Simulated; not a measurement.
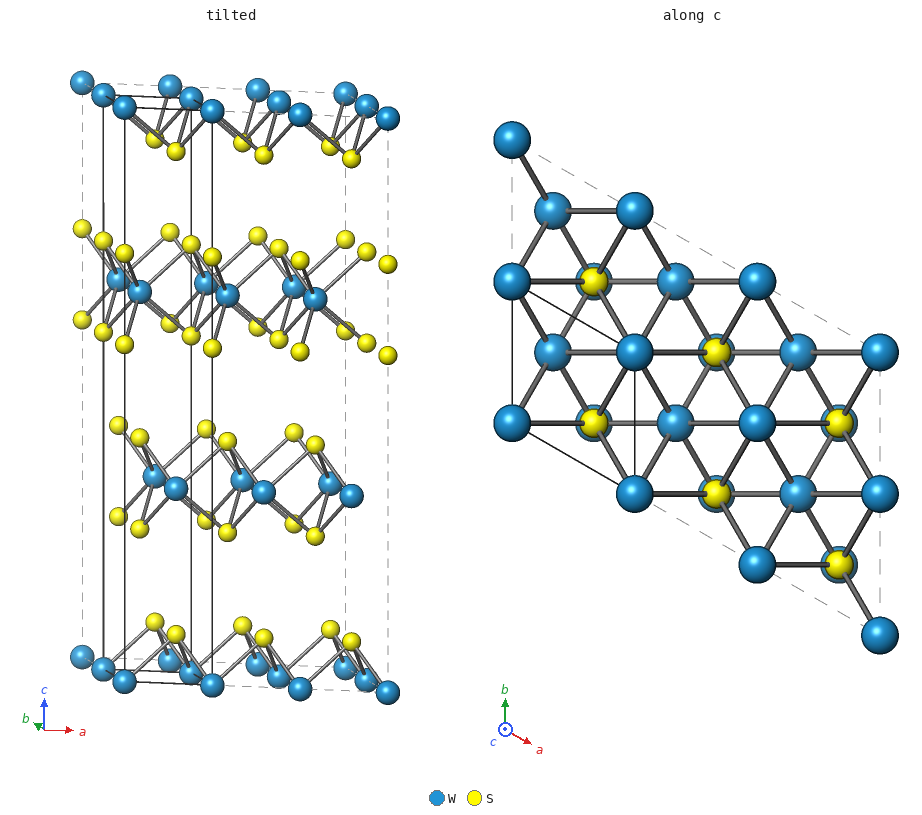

Crystal structure, ball-and-stick style, seen slightly off an axis and along the c axis. One conventional unit cell is drawn solid; the view covers 3×2×1 cells.

WS2, space group R3m (No. 160), a = 3.13 Å, b = 3.13 Å, c = 19.84 Å, α = 90.00°, β = 90.00°, γ = 120.00°.

Level of theory and settings: DFT r2SCAN, scalar-relativistic, plane waves, PAW, an energy cutoff of 500 eV, a 12×12×2 k-point grid, Gaussian smearing of 0.02 eV, no spin polarisation.

Is the electronic structure metallic or gapped?

Answer. A semiconductor at this level, with a gap of 1.50 eV on the k-mesh (the true edges may lie between mesh points, so the gap can be somewhat smaller).

Provenance: a structure listed in the Materials Project. It was relaxed with DFT r2SCAN, scalar-relativistic, plane waves, PAW under a constraint or pressure on the cell, so some stress remains.

The r2SCAN cell relaxation behind this (9 atoms in its input) took 5.5 min of wall time on one thread of Intel Xeon at 2.5 GHz (Skylake/Cascade Lake), with a peak memory of 0.87 GiB. The host was shared, so the time is rough. The program was a development build.
